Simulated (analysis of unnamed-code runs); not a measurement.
# Formation energy of V_Br in LiBr

A Br vacancy (V_Br) in LiBr (Fm3̄m), in a supercell of 54 atoms. The total energies were computed with PBEsol in GPAW. Formation energies are given under Li-rich conditions. The solid line is the lowest formation energy, dotted lines continue each charge state, and the slope is the charge.

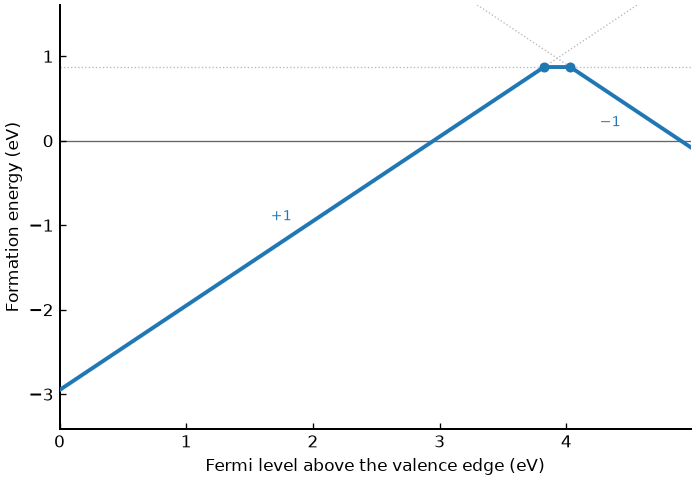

As the Fermi level rises through the gap, the lowest state goes +1 → 0 → −1. The transition levels are ε(+1/0) = 3.82 eV and ε(0/−1) = 4.03 eV above the valence edge.

| charge state | formation energy at the valence edge (eV) | at the conduction edge (eV) |
| --- | --- | --- |
| +1 | −2.95 | 2.03 |
| 0 | 0.87 | 0.87 |
| −1 | 4.90 | −0.08 |

Charge states from +1 to −1 were run. The corrections for finite cell size reach 0.36 eV. PBEsol gives a gap of 4.98 eV, probably less than the measured one, and it can misplace deep levels by an eV or more. Compounds other than the host aren't considered in these limits.

Wall times in the study that this comes from, which may hold more runs than are used here (Li27Br26, 53 atoms), on shared hosts:

| program | run | level | charge | k-mesh | cutoff | hardware | wall time |
| --- | --- | --- | --- | --- | --- | --- | --- |
| unnamed code | relaxation of atoms | PBEsol | -1 | 1×1×1 | 420 eV | 4 threads of Arm Neoverse N1 | 69 s |
| unnamed code | relaxation of atoms | PBEsol, spin-polarised | 0 | 1×1×1 | 420 eV | 4 threads of Arm Neoverse N1 | 96 s |
| unnamed code | SCF | PBEsol | -1 | 2×2×2 | 420 eV | 4 threads of Arm Neoverse N1 | 95 s |
| unnamed code | relaxation of atoms | PBEsol | +1 | 1×1×1 | 420 eV | 4 threads of Arm Neoverse N1 | 67 s |
| unnamed code | SCF | PBEsol, spin-polarised | 0 | 2×2×2 | 420 eV | 4 threads of Arm Neoverse N1 | 3.7 min |
| unnamed code | SCF | PBEsol | +1 | 2×2×2 | 420 eV | 4 threads of Arm Neoverse N1 | 93 s |
